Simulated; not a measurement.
# Collinear magnetic orders of CuSO4 (Chalcocyanite), part 2 of 3

Does CuSO4 (Chalcocyanite) prefer parallel or opposed moments?

Plane-wave spin-polarised DFT; first run at PBEsol with U = 6 eV on Cu d; each input names its own settings.

So far, largest site moment (μB): step 2 (start 1: ferro ++++) 0.722; step 3 (order 2, typed as antiferro +−+−) 0.709.

**4. Start 3: antiferro ++−−**

Level of this step: PBEsol with U = 6 eV on Cu d; plane-wave spin-polarised DFT, collinear, default PAW files, self-consistent single point.

A self-consistent run from these starting moments shows which magnetic state they lead to.

The shells start from the occupation matrices of the lowest run so far, in the hope that the orders share one orbital state.

input.yaml reads:

```yaml
crystal:
  lattice:
    - [8.409, 0.0, 0.0]
    - [0.0, 6.709, 0.0]
    - [0.0, 0.0, 4.833]
  atoms:
    - { symbol: Cu, position: [0.0, 0.0, 0.0], spin: 1.0 }
    - { symbol: Cu, position: [0.5, 0.0, 0.5], spin: 1.0 }
    - { symbol: Cu, position: [0.5, 0.5, 0.5], spin: -1.0 }
    - { symbol: Cu, position: [0.0, 0.5, 0.0], spin: -1.0 }
    - { symbol: S, position: [0.18363, 0.25, 0.44979] }
    - { symbol: S, position: [0.31637, 0.75, 0.94979] }
    - { symbol: S, position: [0.68363, 0.25, 0.05021] }
    - { symbol: S, position: [0.81637, 0.75, 0.55021] }
    - { symbol: O, position: [0.1293, 0.25, 0.7353] }
    - { symbol: O, position: [0.3707, 0.75, 0.2353] }
    - { symbol: O, position: [0.6293, 0.25, 0.7647] }
    - { symbol: O, position: [0.8707, 0.75, 0.2647] }
    - { symbol: O, position: [0.3646, 0.25, 0.4385] }
    - { symbol: O, position: [0.1354, 0.75, 0.9385] }
    - { symbol: O, position: [0.8646, 0.25, 0.0615] }
    - { symbol: O, position: [0.6354, 0.75, 0.5615] }
    - { symbol: O, position: [0.1328, 0.0674, 0.3083] }
    - { symbol: O, position: [0.3672, 0.9326, 0.8083] }
    - { symbol: O, position: [0.6328, 0.4326, 0.1917] }
    - { symbol: O, position: [0.8672, 0.5674, 0.6917] }
    - { symbol: O, position: [0.8672, 0.9326, 0.6917] }
    - { symbol: O, position: [0.6328, 0.0674, 0.1917] }
    - { symbol: O, position: [0.3672, 0.5674, 0.8083] }
    - { symbol: O, position: [0.1328, 0.4326, 0.3083] }
magnetization:
  spin_polarized: true
kpoints:
  mp_grid: { grid: [4, 4, 6] }
hamiltonian:
  xc: pbesol
  hubbard:
    occupation_matrices:
      a0_more:
        matrix:
          - [0.9956, 0.0025, 0.0006, -0.0008, -0.0011]
          - [0.0025, 0.9912, -0.0022, 0.0016, 0.0003]
          - [0.0006, -0.0022, 0.9952, -0.0001, -0.0009]
          - [-0.0008, 0.0016, -0.0001, 0.9965, -0.0009]
          - [-0.0011, 0.0003, -0.0009, -0.0009, 0.9945]
      a0_less:
        matrix:
          - [0.8465, 0.1852, 0.0678, -0.0835, -0.1848]
          - [0.1852, 0.7678, -0.0846, 0.1029, 0.225]
          - [0.0678, -0.0846, 0.9652, 0.0369, 0.0818]
          - [-0.0835, 0.1029, 0.0369, 0.951, -0.1031]
          - [-0.1848, 0.225, 0.0818, -0.1031, 0.7684]
      a1_more:
        matrix:
          - [0.9956, -0.0025, -0.0006, -0.0008, -0.0011]
          - [-0.0025, 0.9912, -0.0022, -0.0016, -0.0003]
          - [-0.0006, -0.0022, 0.9952, 0.0001, 0.0009]
          - [-0.0008, -0.0016, 0.0001, 0.9965, -0.0009]
          - [-0.0011, -0.0003, 0.0009, -0.0009, 0.9945]
      a1_less:
        matrix:
          - [0.8465, -0.1852, -0.0678, -0.0835, -0.1848]
          - [-0.1852, 0.7678, -0.0846, -0.1029, -0.225]
          - [-0.0678, -0.0846, 0.9652, -0.0369, -0.0818]
          - [-0.0835, -0.1029, -0.0369, 0.951, -0.1031]
          - [-0.1848, -0.225, -0.0818, -0.1031, 0.7684]
      a2_more:
        matrix:
          - [0.9956, -0.0025, 0.0006, -0.0008, 0.0011]
          - [-0.0025, 0.9912, 0.0022, -0.0016, 0.0003]
          - [0.0006, 0.0022, 0.9952, -0.0001, 0.0009]
          - [-0.0008, -0.0016, -0.0001, 0.9965, 0.0009]
          - [0.0011, 0.0003, 0.0009, 0.0009, 0.9945]
      a2_less:
        matrix:
          - [0.8465, -0.1852, 0.0678, -0.0835, 0.1848]
          - [-0.1852, 0.7678, 0.0846, -0.1029, 0.225]
          - [0.0678, 0.0846, 0.9652, 0.0369, -0.0818]
          - [-0.0835, -0.1029, 0.0369, 0.951, 0.1031]
          - [0.1848, 0.225, -0.0818, 0.1031, 0.7684]
      a3_more:
        matrix:
          - [0.9956, 0.0025, -0.0006, -0.0008, 0.0011]
          - [0.0025, 0.9912, 0.0022, 0.0016, -0.0003]
          - [-0.0006, 0.0022, 0.9952, 0.0001, -0.0009]
          - [-0.0008, 0.0016, 0.0001, 0.9965, 0.0009]
          - [0.0011, -0.0003, -0.0009, 0.0009, 0.9945]
      a3_less:
        matrix:
          - [0.8465, 0.1852, -0.0678, -0.0835, 0.1848]
          - [0.1852, 0.7678, 0.0846, 0.1029, -0.225]
          - [-0.0678, 0.0846, 0.9652, -0.0369, 0.0818]
          - [-0.0835, 0.1029, -0.0369, 0.951, 0.1031]
          - [0.1848, -0.225, 0.0818, 0.1031, 0.7684]
    sites:
      - { site: 0, l: d, u_eff: 6.0, starting_ns: [{ spin: up, occupation_matrix: a0_more }, { spin: down, occupation_matrix: a0_less }] }
      - { site: 1, l: d, u_eff: 6.0, starting_ns: [{ spin: up, occupation_matrix: a1_more }, { spin: down, occupation_matrix: a1_less }] }
      - { site: 2, l: d, u_eff: 6.0, starting_ns: [{ spin: up, occupation_matrix: a2_less }, { spin: down, occupation_matrix: a2_more }] }
      - { site: 3, l: d, u_eff: 6.0, starting_ns: [{ spin: up, occupation_matrix: a3_less }, { spin: down, occupation_matrix: a3_more }] }
    projectors: ortho-atomic
scf:
  occupations: { method: fermi_dirac, width: 0.1 }
  lower_state_search: "off"
checkpoint:
  write: ground.run
  compress: false
  write_wavefunctions: false
  write_every: 100000
```

On the command line:

```sh
$ dft run input.yaml --threads 32 --pin off --max-ram 92160MiB --backend cuda --events-out ev --progress --plain --runs-dir out --max-vram 78GiB
```

Numbers of over 12 decimals in the logs are rounded to 6 here.

Log:

```text
[...]
Crystal: 24 atoms, lattice volume = 272.658 Å³
Basis set: ecut = 420 eV, 5315 PW (Γ)
Bands: 124, of which v1, the nominal top of the filled ones, is band 98 counted from 1 (97 counted from 0)
Symmetry: 4 space group operations
[...]
k-points: 40 of 96
[...]
Starting moments: Σ|m| = 4 μB on 4 of 24 sites
[...]
Free energy (F): -38850.524121 eV
[...]
Internal energy: -38850.522906 eV  (E = F + TS)
E sigma→0 (E₀):  -38850.523513 eV
Entropy (-TS):   -0.001215 eV (-0.051 meV/atom)
Fermi energy:    5.916571 eV
[...]
--- Specified on-site occupations, and those of the state reported ---
  electrons in the specified blocks: 37.0876 specified, 37.0944 found
[...]
Occupation matrices written to <dir>
[key lines of the parts left out:]
SCF converged after 18 iterations
Magnetization: -0.0000 μB (98.0000 up, 98.0000 down)
```

It took 4 s on 1 × NVIDIA GB200 with 32 threads of Arm Neoverse V2, shared host; peak memory 1.5 GiB; 48 s of CPU time.

Site moment by atom:

| atom | site moment (μB) |
| --- | --- |
| Cu1 | 0.704 |
| Cu2 | 0.704 |
| Cu3 | -0.704 |
| Cu4 | -0.704 |
| S5 | 0.000 |
| S6 | 0.000 |
| S7 | 0.000 |
| S8 | 0.000 |
| O9 | 0.000 |
| O10 | 0.000 |
| O11 | 0.000 |
| O12 | 0.000 |
| O13 | 0.000 |
| O14 | 0.000 |
| O15 | 0.000 |
| O16 | 0.000 |
| O17 | 0.028 |
| O18 | 0.028 |
| O19 | -0.028 |
| O20 | -0.028 |
| O21 | 0.028 |
| O22 | 0.028 |
| O23 | -0.028 |
| O24 | -0.028 |

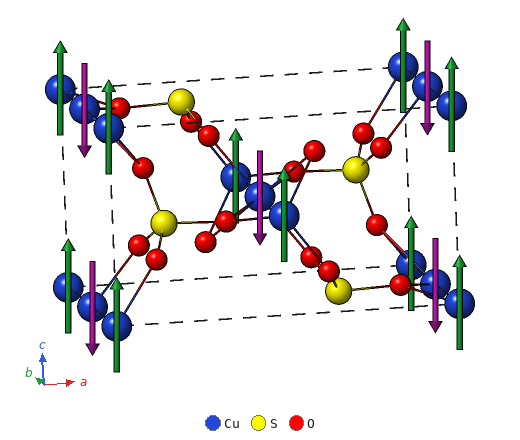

Site moment as arrows, the longest 0.704 μB. Up and down stand for the sign. Arrows give size and sign along the axis of quantisation, drawn up and down the page. The two directions have two colours. Bonds to atoms that aren't drawn are left out. Some periodic images of atoms are drawn too.

The run ends antiferromagnetic, with moments up to 0.704 μB, 3.00 meV an atom below the first run in free energy.

**5. Order 4, typed as antiferro +−−+**

The shells start from the occupation matrices of the lowest run so far, in the hope that the orders share one orbital state.

input.yaml reads:

```yaml
crystal:
  lattice:
    - [8.409, 0.0, 0.0]
    - [0.0, 6.709, 0.0]
    - [0.0, 0.0, 4.833]
  atoms:
    - { symbol: Cu, position: [0.0, 0.0, 0.0], spin: 1.0 }
    - { symbol: Cu, position: [0.5, 0.0, 0.5], spin: -1.0 }
    - { symbol: Cu, position: [0.5, 0.5, 0.5], spin: -1.0 }
    - { symbol: Cu, position: [0.0, 0.5, 0.0], spin: 1.0 }
    - { symbol: S, position: [0.18363, 0.25, 0.44979] }
    - { symbol: S, position: [0.31637, 0.75, 0.94979] }
    - { symbol: S, position: [0.68363, 0.25, 0.05021] }
    - { symbol: S, position: [0.81637, 0.75, 0.55021] }
    - { symbol: O, position: [0.1293, 0.25, 0.7353] }
    - { symbol: O, position: [0.3707, 0.75, 0.2353] }
    - { symbol: O, position: [0.6293, 0.25, 0.7647] }
    - { symbol: O, position: [0.8707, 0.75, 0.2647] }
    - { symbol: O, position: [0.3646, 0.25, 0.4385] }
    - { symbol: O, position: [0.1354, 0.75, 0.9385] }
    - { symbol: O, position: [0.8646, 0.25, 0.0615] }
    - { symbol: O, position: [0.6354, 0.75, 0.5615] }
    - { symbol: O, position: [0.1328, 0.0674, 0.3083] }
    - { symbol: O, position: [0.3672, 0.9326, 0.8083] }
    - { symbol: O, position: [0.6328, 0.4326, 0.1917] }
    - { symbol: O, position: [0.8672, 0.5674, 0.6917] }
    - { symbol: O, position: [0.8672, 0.9326, 0.6917] }
    - { symbol: O, position: [0.6328, 0.0674, 0.1917] }
    - { symbol: O, position: [0.3672, 0.5674, 0.8083] }
    - { symbol: O, position: [0.1328, 0.4326, 0.3083] }
magnetization:
  spin_polarized: true
kpoints:
  mp_grid: { grid: [4, 4, 6] }
hamiltonian:
  xc: pbesol
  hubbard:
    occupation_matrices:
      a0_more:
        matrix:
          - [0.9951, 0.0027, 0.0007, -0.0009, -0.0013]
          - [0.0027, 0.9911, -0.0023, 0.0016, 0.0004]
          - [0.0007, -0.0023, 0.9951, -0.0001, -0.0009]
          - [-0.0009, 0.0016, -0.0001, 0.9964, -0.001]
          - [-0.0013, 0.0004, -0.0009, -0.001, 0.9942]
      a0_less:
        matrix:
          - [0.8436, 0.1862, 0.0677, -0.0839, -0.186]
          - [0.1862, 0.77, -0.0833, 0.1018, 0.223]
          - [0.0677, -0.0833, 0.966, 0.0364, 0.0807]
          - [-0.0839, 0.1018, 0.0364, 0.9516, -0.102]
          - [-0.186, 0.223, 0.0807, -0.102, 0.7705]
      a1_more:
        matrix:
          - [0.9951, -0.0027, -0.0007, -0.0009, -0.0013]
          - [-0.0027, 0.9911, -0.0023, -0.0016, -0.0004]
          - [-0.0007, -0.0023, 0.9951, 0.0001, 0.0009]
          - [-0.0009, -0.0016, 0.0001, 0.9964, -0.001]
          - [-0.0013, -0.0004, 0.0009, -0.001, 0.9942]
      a1_less:
        matrix:
          - [0.8436, -0.1862, -0.0677, -0.0839, -0.186]
          - [-0.1862, 0.77, -0.0833, -0.1018, -0.223]
          - [-0.0677, -0.0833, 0.966, -0.0364, -0.0807]
          - [-0.0839, -0.1018, -0.0364, 0.9516, -0.102]
          - [-0.186, -0.223, -0.0807, -0.102, 0.7705]
      a2_more:
        matrix:
          - [0.9951, -0.0027, 0.0007, -0.0009, 0.0013]
          - [-0.0027, 0.9911, 0.0023, -0.0016, 0.0004]
          - [0.0007, 0.0023, 0.9951, -0.0001, 0.0009]
          - [-0.0009, -0.0016, -0.0001, 0.9964, 0.001]
          - [0.0013, 0.0004, 0.0009, 0.001, 0.9942]
      a2_less:
        matrix:
          - [0.8436, -0.1862, 0.0677, -0.0839, 0.186]
          - [-0.1862, 0.7699, 0.0833, -0.1018, 0.223]
          - [0.0677, 0.0833, 0.966, 0.0364, -0.0807]
          - [-0.0839, -0.1018, 0.0364, 0.9516, 0.102]
          - [0.186, 0.223, -0.0807, 0.102, 0.7705]
      a3_more:
        matrix:
          - [0.9951, 0.0027, -0.0007, -0.0009, 0.0013]
          - [0.0027, 0.9911, 0.0023, 0.0016, -0.0004]
          - [-0.0007, 0.0023, 0.9951, 0.0001, -0.0009]
          - [-0.0009, 0.0016, 0.0001, 0.9964, 0.001]
          - [0.0013, -0.0004, -0.0009, 0.001, 0.9942]
      a3_less:
        matrix:
          - [0.8436, 0.1862, -0.0677, -0.0839, 0.186]
          - [0.1862, 0.7699, 0.0833, 0.1018, -0.223]
          - [-0.0677, 0.0833, 0.966, -0.0364, 0.0807]
          - [-0.0839, 0.1018, -0.0364, 0.9516, 0.102]
          - [0.186, -0.223, 0.0807, 0.102, 0.7705]
    sites:
      - { site: 0, l: d, u_eff: 6.0, starting_ns: [{ spin: up, occupation_matrix: a0_more }, { spin: down, occupation_matrix: a0_less }] }
      - { site: 1, l: d, u_eff: 6.0, starting_ns: [{ spin: up, occupation_matrix: a1_less }, { spin: down, occupation_matrix: a1_more }] }
      - { site: 2, l: d, u_eff: 6.0, starting_ns: [{ spin: up, occupation_matrix: a2_less }, { spin: down, occupation_matrix: a2_more }] }
      - { site: 3, l: d, u_eff: 6.0, starting_ns: [{ spin: up, occupation_matrix: a3_more }, { spin: down, occupation_matrix: a3_less }] }
    projectors: ortho-atomic
scf:
  occupations: { method: fermi_dirac, width: 0.1 }
  lower_state_search: "off"
checkpoint:
  write: ground.run
  compress: false
  write_wavefunctions: false
  write_every: 100000
```

Log:

```text
[...]
Free energy (F): -38850.488574 eV
[...]
Internal energy: -38850.486596 eV  (E = F + TS)
E sigma→0 (E₀):  -38850.487585 eV
Entropy (-TS):   -0.001978 eV (-0.082 meV/atom)
Fermi energy:    5.893449 eV
[...]
--- Specified on-site occupations, and those of the state reported ---
  electrons in the specified blocks: 37.0942 specified, 37.0663 found
[...]
Occupation matrices written to <dir>
[key lines of the parts left out:]
SCF converged after 19 iterations
Magnetization: -0.0000 μB (98.0000 up, 98.0000 down)
```

Elapsed: 5.4 s, on 1 × NVIDIA GB200 with 32 threads; peak memory 1.5 GiB; 64 s of CPU time.

The run ends antiferromagnetic, with moments up to 0.716 μB, 1.52 meV an atom below the first run in free energy.

**6. Start 5: ferri +++−**

To compare like with like, the orbital state of the lowest run so far is carried over.

Edit input.yaml of step 5 so:

```diff
@@ -7,5 +7,5 @@
     - { symbol: Cu, position: [0.0, 0.0, 0.0], spin: 1.0 }
-    - { symbol: Cu, position: [0.5, 0.0, 0.5], spin: -1.0 }
-    - { symbol: Cu, position: [0.5, 0.5, 0.5], spin: -1.0 }
-    - { symbol: Cu, position: [0.0, 0.5, 0.0], spin: 1.0 }
+    - { symbol: Cu, position: [0.5, 0.0, 0.5], spin: 1.0 }
+    - { symbol: Cu, position: [0.5, 0.5, 0.5], spin: 1.0 }
+    - { symbol: Cu, position: [0.0, 0.5, 0.0], spin: -1.0 }
     - { symbol: S, position: [0.18363, 0.25, 0.44979] }
@@ -96,5 +96,5 @@
       - { site: 0, l: d, u_eff: 6.0, starting_ns: [{ spin: up, occupation_matrix: a0_more }, { spin: down, occupation_matrix: a0_less }] }
-      - { site: 1, l: d, u_eff: 6.0, starting_ns: [{ spin: up, occupation_matrix: a1_less }, { spin: down, occupation_matrix: a1_more }] }
-      - { site: 2, l: d, u_eff: 6.0, starting_ns: [{ spin: up, occupation_matrix: a2_less }, { spin: down, occupation_matrix: a2_more }] }
-      - { site: 3, l: d, u_eff: 6.0, starting_ns: [{ spin: up, occupation_matrix: a3_more }, { spin: down, occupation_matrix: a3_less }] }
+      - { site: 1, l: d, u_eff: 6.0, starting_ns: [{ spin: up, occupation_matrix: a1_more }, { spin: down, occupation_matrix: a1_less }] }
+      - { site: 2, l: d, u_eff: 6.0, starting_ns: [{ spin: up, occupation_matrix: a2_more }, { spin: down, occupation_matrix: a2_less }] }
+      - { site: 3, l: d, u_eff: 6.0, starting_ns: [{ spin: up, occupation_matrix: a3_less }, { spin: down, occupation_matrix: a3_more }] }
     projectors: ortho-atomic
```

Log:

```text
[...]
Crystal: 24 atoms, lattice volume = 272.658 Å³
Basis set: ecut = 420 eV, 5315 PW (Γ)
Bands: 124, of which v1, the nominal top of the filled ones, is band 98 counted from 1 (97 counted from 0)
Symmetry: 2 space group operations
[...]
k-points: 52 of 96
[...]
Starting moments: Σ|m| = 4 μB on 4 of 24 sites
[...]
Free energy (F): -38850.490373 eV
[...]
Internal energy: -38850.488524 eV  (E = F + TS)
E sigma→0 (E₀):  -38850.489448 eV
Entropy (-TS):   -0.001849 eV (-0.077 meV/atom)
Fermi energy:    5.881026 eV
[...]
--- Specified on-site occupations, and those of the state reported ---
  electrons in the specified blocks: 37.0942 specified, 37.0761 found
[...]
Occupation matrices written to <dir>
[key lines of the parts left out:]
SCF converged after 20 iterations
Magnetization: 1.9990 μB (98.9995 up, 97.0005 down)
```

The job ended after 4.7 s (1 × NVIDIA GB200 with 32 threads; peak memory 1.5 GiB; 59 s of CPU time).

The run ends ferrimagnetic, with moments up to 0.721 μB, 1.59 meV an atom below the first run in free energy.

**7. Order 6, typed as antiferro +−+−**

The same order again, its shells started from the orbital state of the lowest run.

Edit input.yaml of step 6 so:

```diff
@@ -7,3 +7,3 @@
     - { symbol: Cu, position: [0.0, 0.0, 0.0], spin: 1.0 }
-    - { symbol: Cu, position: [0.5, 0.0, 0.5], spin: 1.0 }
+    - { symbol: Cu, position: [0.5, 0.0, 0.5], spin: -1.0 }
     - { symbol: Cu, position: [0.5, 0.5, 0.5], spin: 1.0 }
@@ -96,3 +96,3 @@
       - { site: 0, l: d, u_eff: 6.0, starting_ns: [{ spin: up, occupation_matrix: a0_more }, { spin: down, occupation_matrix: a0_less }] }
-      - { site: 1, l: d, u_eff: 6.0, starting_ns: [{ spin: up, occupation_matrix: a1_more }, { spin: down, occupation_matrix: a1_less }] }
+      - { site: 1, l: d, u_eff: 6.0, starting_ns: [{ spin: up, occupation_matrix: a1_less }, { spin: down, occupation_matrix: a1_more }] }
       - { site: 2, l: d, u_eff: 6.0, starting_ns: [{ spin: up, occupation_matrix: a2_more }, { spin: down, occupation_matrix: a2_less }] }
```

Log:

```text
[...]
Crystal: 24 atoms, lattice volume = 272.658 Å³
Basis set: ecut = 420 eV, 5315 PW (Γ)
Bands: 124, of which v1, the nominal top of the filled ones, is band 98 counted from 1 (97 counted from 0)
Symmetry: 2 space group operations
k-points: 52 of 96
[...]
Starting moments: Σ|m| = 4 μB on 4 of 24 sites
[...]
Free energy (F): -38850.495576 eV
[...]
Internal energy: -38850.493940 eV  (E = F + TS)
E sigma→0 (E₀):  -38850.494758 eV
Entropy (-TS):   -0.001636 eV (-0.068 meV/atom)
Fermi energy:    5.872285 eV
[...]
--- Specified on-site occupations, and those of the state reported ---
  electrons in the specified blocks: 37.0942 specified, 37.0875 found
[...]
Occupation matrices written to <dir>
[key lines of the parts left out:]
SCF converged after 18 iterations
Magnetization: 0.0000 μB (98.0000 up, 98.0000 down)
```

Elapsed: 5 s, on 1 × NVIDIA GB200 with 32 threads; peak memory 1.5 GiB.

The run ends antiferromagnetic, with moments up to 0.709 μB, 1.81 meV an atom below the first run in free energy.

It ends on the same state as the earlier run of this order.

(Part 2 of 3 ends here.)

[Logs and program files are shortened in this print: banners, set-up blocks, solver, clock and traceback lines can be left out without a mark of their own.]

[Logs are printed without paths, hosts, clocks, repeated set-up lines and the standing remarks that a program may print on its own settings, such as how far it seeks lower states.]

[Hosts, paths, dates, database ids (printed as entryN), source tags and the programs' standing remarks are cut or masked in the printed files.]

[Where a cell is said to come from a database of computed structures, the database is the Materials Project.]
